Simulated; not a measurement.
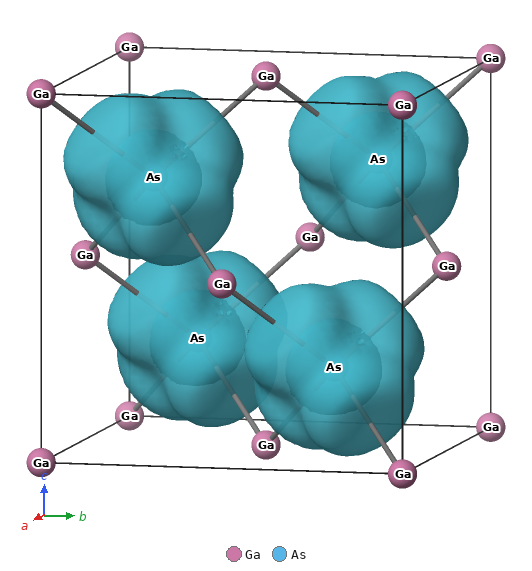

Figure 1: GaAs. Isosurface of the electron localisation function at 0.6 (cyan), seen slightly off an axis. Core shells and regions of very low density are left out. Sticks mark near contacts.

Space group F-43m; a structure from a database of computed crystals, not necessarily the ambient phase.

Method: DFT LDA, scalar-relativistic, plane waves, PAW.

Core electrons are frozen (PAW), and the valence fields are smoothed inside the atomic spheres.

Identify the bonds, lone pairs and shells in this picture.

The ELF exceeds this value in four regions on As in which the atom's valence shell and bonds are merged, counted in one cell of 8 atoms. Any copies at cell faces, edges or corners count once.

Values along the shortest contacts:
Ga–As (2.43 Å): the ELF peaks at about 0.75 between the atoms (a covalent bond).

Metal or insulator at this level of theory?

It is gapped, with a Kohn–Sham gap of 0.49 eV on the k-point mesh (the band edges may lie off the mesh, which would make the gap smaller).

Time and hardware: the LDA cell relaxation behind this (2 atoms in its input) took 4 s of wall time on 8 threads of Intel Xeon at 2.5 GHz (Skylake/Cascade Lake), with a peak memory of 0.49 GiB. The host was shared with other jobs. The program was a development build.
